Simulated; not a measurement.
# BeSe: how the Seebeck coefficient falls with doping

BeSe, cubic, space group F4̄3m (No. 216), with a = 5.070 Å. The bands were computed in Quantum ESPRESSO with PBE and spin–orbit coupling on 16 × 16 × 16 k-points. The Boltzmann equation is solved for rigid bands with a constant relaxation time τ.

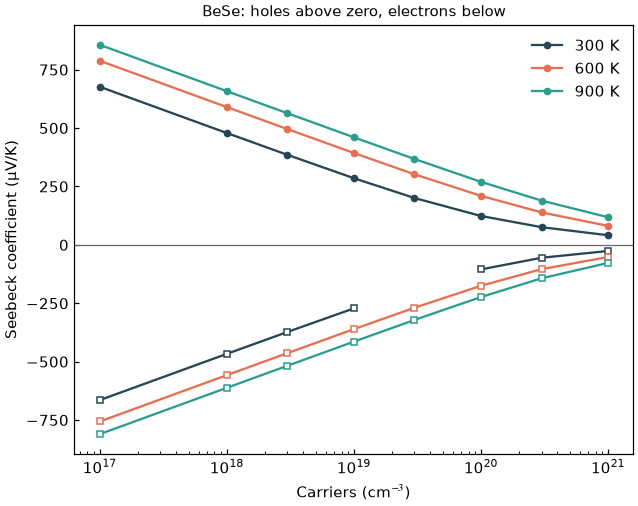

With 10²⁰ carriers per cm³ at 300 K, holes give 124 µV/K and electrons −105 µV/K. Between 10¹⁸ and 10¹⁹ cm⁻³ |S| of electrons falls by 195 µV/K, close to (k_B/e) ln 10 = 198 µV/K, the step per tenfold doping when carriers are few enough for Boltzmann statistics. From 10²⁰ to 10²¹ cm⁻³ |S| of electrons falls by only 79 µV/K; at the heavier doping the Fermi level lies 0.41 eV inside the band. At every doping shown |S| is larger at 900 K than at 300 K. Points that the mesh of k-points doesn't resolve are missing.

Measured cost of this study's runs, whether or not they are used above (BeSe, 2 atoms, cutoff 88 Ry), on shared hosts:

| program | run | level | k-mesh | dense mesh | hardware | runs | wall time |
| --- | --- | --- | --- | --- | --- | --- | --- |
| Quantum ESPRESSO's pw.x | SCF | PBE | 6×6×6 | – | 4 MPI ranks of Arm Neoverse V1 | 5 | 3.3 to 6.8 s each |
| Quantum ESPRESSO's pw.x | SCF | PBE | 8×8×8 | – | 4 MPI ranks of Arm Neoverse V1 | 1 | 7.7 s |
| Quantum ESPRESSO's pw.x | states at fixed density | PBE | 22×22×22 | 22×22×22 | 4 MPI ranks of Arm Neoverse V1 | 1 | 52 s |
| Quantum ESPRESSO's pw.x | bands at fixed density | PBE | – | – | 4 MPI ranks of Arm Neoverse V1 | 7 | 1.4 to 17 s each |
| Quantum ESPRESSO's pw.x | relaxation of atoms | PBE | 6×6×6 | – | 4 MPI ranks of Arm Neoverse V1 | 2 | 23 to 24 s each |
| Quantum ESPRESSO's ph.x | phonons by linear response | PBE | 8×8×8 | – | 4 MPI ranks of Arm Neoverse V1 | 1 | 2.6 min |
| Quantum ESPRESSO's dynmat.x | zone-centre modes, IR and Raman | PBE | 8×8×8 | – | 1 thread of Arm Neoverse V1 | 2 | 0.47 s each |
| Quantum ESPRESSO's pw.x | SCF | PBE, spin-orbit | 8×8×8 | – | 4 MPI ranks of Arm Neoverse V1 | 1 | 25 s |
| Quantum ESPRESSO's pw.x | states at fixed density | PBE, spin-orbit | 16×16×16 | 16×16×16 | 4 MPI ranks of Arm Neoverse V1 | 1 | 1.8 min |
| Quantum ESPRESSO's pw.x | bands at fixed density | PBE, spin-orbit | – | – | 4 MPI ranks of Arm Neoverse V1 | 1 | 79 s |

Each time is that of one step. Some steps read the files of earlier runs, which need not all be listed here.

[This study's Quantum ESPRESSO runs used version 7.5.]
